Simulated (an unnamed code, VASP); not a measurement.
# InSe in two plane-wave programs, part 3 of 3

One calculation is typed for both programs; each brings its own data sets. How far apart do they land?  Valence electrons are named where the data sets of a main pair hold unlike numbers.

VASP 6.6.1 and the unnamed code.

So far. Step 6 (VASP: band structure, PBEsol): The run ends at a pressure of 0.50 GPa, with forces up to 0.16 eV/Å.

### Step 10. VASP: band structure, r2SCAN

Level of this step: r2SCAN; plane waves and PAW (In_d, Se) (VASP).

The same cell, functional, mesh and smearing now go to VASP, with its own data sets.

The input, INCAR:

```
SYSTEM = InSe
PREC = Accurate
ENCUT = 400
EDIFF = 1E-06
NELM = 100
ISMEAR = 0
SIGMA = 0.02
LREAL = .FALSE.
ALGO = Normal
METAGGA = R2SCAN
LASPH = .TRUE.
NBANDS = 33
LORBIT = 11
LWAVE = .FALSE.
LCHARG = .FALSE.
KPAR = 8
```

The input, POSCAR:

```
InSe
1.0
    2.0000000000      1.1547005384      8.3166666667
   -2.0000000000      1.1547005384      8.3166666667
    0.0000000000     -2.3094010768      8.3166666667
In Se
2 2
Direct
    0.0000000000      0.0000000000      0.0000000000
    0.1122000000      0.1122000000      0.1122000000
    0.6155000000      0.6155000000      0.6155000000
    0.8300000000      0.8300000000      0.8300000000
```

The input, KPOINTS:

```
Automatic mesh
0
Gamma
4 4 4
0 0 0
```

The input, KPOINTS_OPT:

```
Line mode
16
Line-mode
Reciprocal
  0.00000000   0.00000000   0.00000000 GAMMA
  0.50000000   0.00000000   0.00000000 L

  0.50000000   0.00000000   0.00000000 L
  0.50000000   0.17951802  -0.17951802 B1

  0.82048198   0.50000000   0.17951802 B
  0.50000000   0.50000000   0.50000000 Z

  0.50000000   0.50000000   0.50000000 Z
  0.00000000   0.00000000   0.00000000 GAMMA

  0.00000000   0.00000000   0.00000000 GAMMA
  0.33975901   0.00000000  -0.33975901 X

  0.66024099   0.33975901   0.00000000 Q
  0.50000000   0.50000000   0.00000000 F

  0.50000000   0.50000000   0.00000000 F
  0.66024099   0.66024099   0.17951802 P1

  0.66024099   0.66024099   0.17951802 P1
  0.50000000   0.50000000   0.50000000 Z

  0.50000000   0.00000000   0.00000000 L
  0.82048198   0.33975901   0.33975901 P
```

PAW data sets: In_d and Se (PBE family, release 64).

Run with:

```bash
> mpirun -np 8 vasp_std
```

Numbers of over 12 decimals in the logs are rounded to 6 here.

The log of the run:

```text
[banner, memory and clock lines left out]
running    8 mpi-ranks, on    1 nodes
[...]
[... a notice as in an earlier step ...]

 [... a notice as in an earlier step ...]

 LDA part: xc-table for (None), standard interpolation
 POSCAR, INCAR and KPOINTS ok, starting setup
[...]
entering main loop
       N       E                     dE             d eps       ncg     rms          rms(c)
DAV:   1     0.263747992722E+03    0.26375E+03   -0.14564E+04   866   0.108E+03
DAV:   2    -0.439155289959E+02   -0.30766E+03   -0.29175E+03   891   0.319E+02
DAV:   3    -0.819834245326E+02   -0.38068E+02   -0.37431E+02  1044   0.122E+02
DAV:   4    -0.836377562917E+02   -0.16543E+01   -0.16507E+01  1036   0.269E+01
[...]
DAV:  11    -0.763772583614E+02   -0.50927E-04   -0.15503E-04  1050   0.750E-02    0.552E-02
DAV:  12    -0.763772541872E+02    0.41742E-05   -0.25576E-05  1028   0.284E-02    0.148E-02
DAV:  13    -0.763772540641E+02    0.12304E-06   -0.33032E-06   972   0.110E-02
   1 F= -.76377254E+02 E0= -.76377254E+02  d E =-.213861E-12
 Start KPOINTS_OPT (optional k-point list driver)
k-point batch [1-13\144]
       N       E                     dE             ncg
DAV:   1     0.144117300514E+04   -0.37922E+04      858
DAV:   2    -0.259620204264E+04   -0.40374E+04      858
DAV:   3    -0.311682673539E+04   -0.52062E+03     1040
DAV:   4    -0.313976419589E+04   -0.22937E+02     1004
DAV:   5    -0.314090244755E+04   -0.11383E+01     1444
DAV:   6    -0.314091391209E+04   -0.11465E-01     1036
DAV:   7    -0.314091460008E+04   -0.68799E-03     1460
DAV:   8    -0.314091461045E+04   -0.10375E-04      988
DAV:   9    -0.314091461078E+04   -0.32736E-06      700
[...]
k-point batch [144-144\144]
       N       E                     dE             ncg
DAV:   1     0.120479383768E+05   -0.92189E+03       66
DAV:   2     0.117506176428E+05   -0.29732E+03       66
DAV:   3     0.117156818739E+05   -0.34936E+02       75
DAV:   4     0.117141843985E+05   -0.14975E+01       84
DAV:   5     0.117141078214E+05   -0.76577E-01      100
DAV:   6     0.117141059211E+05   -0.19003E-02      100
DAV:   7     0.117141058852E+05   -0.35863E-04      100
DAV:   8     0.117141058851E+05   -0.16391E-06       76
```

From OUTCAR (step 10):

```text
  Total        1.2647264      1.2647264      0.5584337      0.0000000      0.0000000      0.0000000
  in kB       17.5835780     17.5835780      7.7639426      0.0000000      0.0000000      0.0000000
  external PRESSURE =      14.3103662 kB  Pullay stress =       0.0000000 kB

 POSITION                                       TOTAL-FORCE (eV/Angst)
 -----------------------------------------------------------------------------------
      0.00000      0.00000      0.00000         0.000000     -0.000000      0.088800
      0.00000      0.00000      2.79939         0.000000     -0.000000     -0.084202
      0.00000      0.00000     15.35673         0.000000     -0.000000      0.049163
      0.00000      0.00000     20.70850         0.000000      0.000000     -0.053761
 -----------------------------------------------------------------------------------
    total drift:                               -0.000000     -0.000000     -0.001479

  FREE ENERGIE OF THE ION-ELECTRON SYSTEM (eV)
  ---------------------------------------------------
  free  energy   TOTEN  =       -76.3772540641 eV

  energy  without entropy=      -76.3772540641  energy(sigma->0) =      -76.37725406

[... 2 parts as in an earlier step ...]

[... 1 further part left out ...]
[key lines of the parts left out:]
E-fermi :   4.1665
```

The run ends at a pressure of 1.43 GPa, with forces up to 0.089 eV/Å.

### Step 11. Comparison

What differs besides the data sets and the points named for the pairs above, as far as they apply: VASP keeps PBE cores, the unnamed code makes them for the functional; the data sets hold 58 valence electrons in the unnamed code (on its default PAW (the set named soft_2) files) and 38 in VASP; the cutoff is 500 eV in the unnamed code and 400 eV in VASP. Total energies have different zeros and are not compared.

Compared:

| quantity | unnamed code | VASP | difference |
| --- | --- | --- | --- |
| pressure (GPa) | 1.43 | 1.43 | 0.00 |
| gap over the path points (eV) | 0.814 | 0.805 | +0.008 |

Forces (eV/Å; atoms numbered as in POSCAR):

| atom | unnamed code x, y, z | VASP x, y, z |
| --- | --- | --- |
| In1 | 0.000, 0.000, 0.080 | 0.000, 0.000, 0.089 |
| In2 | 0.000, 0.000, -0.075 | 0.000, 0.000, -0.084 |
| Se3 | 0.000, 0.000, 0.064 | 0.000, 0.000, 0.049 |
| Se4 | 0.000, 0.000, -0.069 | 0.000, 0.000, -0.054 |

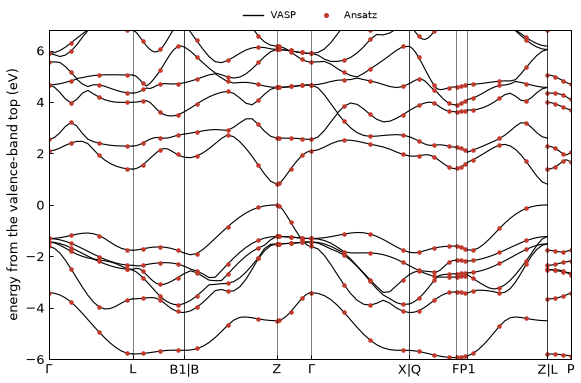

Bands from VASP (lines) and levels from the unnamed code (dots). Dots without a line are higher empty bands that the VASP plot leaves out.

Levels at points of the path, from each program's valence-band top (eV; 4 filled, then empty):

| k (reciprocal lattice) | unnamed code | VASP |
| --- | --- | --- |
| 0.000 0.000 0.000 | -1.43 -1.43 -1.30 -1.30 2.10 2.56 4.67 | -1.44 -1.44 -1.31 -1.31 2.10 2.54 4.66 |
| 0.133 0.000 0.000 | -1.80 -1.66 -1.49 -1.18 2.42 3.22 3.97 | -1.80 -1.67 -1.49 -1.19 2.41 3.21 3.96 |
| 0.300 0.000 0.000 | -2.19 -2.13 -2.01 -1.19 1.94 2.40 4.20 | -2.20 -2.14 -2.02 -1.19 1.93 2.40 4.19 |
| 0.467 0.000 0.000 | -2.49 -2.48 -2.33 -1.74 1.41 2.29 3.99 | -2.50 -2.48 -2.34 -1.74 1.41 2.29 3.99 |
| 0.500 0.036 -0.036 | -2.83 -2.57 -2.34 -1.70 1.57 2.42 4.05 | -2.83 -2.58 -2.34 -1.71 1.57 2.41 4.05 |
| 0.500 0.096 -0.096 | -3.54 -3.09 -2.25 -1.63 2.14 2.61 3.60 | -3.55 -3.10 -2.25 -1.63 2.14 2.61 3.60 |
| 0.500 0.156 -0.156 | -3.87 -2.83 -2.30 -1.77 1.96 2.70 3.50 | -3.88 -2.83 -2.30 -1.77 1.96 2.70 3.50 |
| 0.778 0.500 0.222 | -3.53 -2.63 -2.56 -1.89 1.90 2.83 3.92 | -3.54 -2.63 -2.57 -1.89 1.90 2.83 3.92 |
| 0.671 0.500 0.329 | -3.04 -2.69 -2.30 -0.85 2.72 2.90 4.41 | -3.05 -2.70 -2.31 -0.85 2.72 2.90 4.41 |
| 0.564 0.500 0.436 | -2.04 -1.67 -1.37 -0.10 1.55 3.14 4.07 | -2.05 -1.67 -1.37 -0.10 1.55 3.13 4.07 |

The forces differ by 7.1 meV/Å r.m.s., which is 17.2 % of the r.m.s. force of 0.041 eV/Å (both taken over all components). Among the levels compared at these points, filled levels agree within 9 meV and empty ones within 12 meV. The unnamed code's pressure holds a Pulay correction of 0.01 GPa; VASP's holds none.

### Step 12. Summary of results

| Quantity | Value |
| --- | --- |
| r.m.s. force difference (band structure, LDA) | 22 meV/Å |
| largest difference of a filled level at the path points (band structure, PBEsol) | 13 meV |
| r.m.s. force difference (band structure, PBEsol) | 12 meV/Å |
| largest difference of a filled level at the path points (band structure, r2SCAN) | 9.2 meV |
| r.m.s. force difference (band structure, r2SCAN) | 7.1 meV/Å |

What this shows: The r.m.s. force difference is 22 meV/Å (band structure, LDA), beyond the 12 meV/Å picked in this series as the mark of a large difference. The data sets hold unlike numbers of valence electrons (58 in the unnamed code and 38 in VASP), so part of the differences comes from the potentials. Band structure, LDA, the unnamed code's all-electron LAPW method: the difference in gap over the path points goes from -0.0099 to -0.0069 eV. Band structure, LDA, norm-conserving potentials (cutoff 1170 eV): the difference in gap over the path points goes from -0.0099 to -0.016 eV. How closely two codes agree says nothing of how well the functional describes the real material.

[Lines on the potential files, build, host, timing and source positions are cut from VASP's logs without a mark.]

[Logs are printed without paths, hosts, clocks, repeated set-up lines and the standing remarks that a program may print on its own settings, such as how far it seeks lower states.]

[Hosts, paths, dates, database ids (printed as entryN), source tags and the programs' standing remarks are cut or masked in the printed files.]
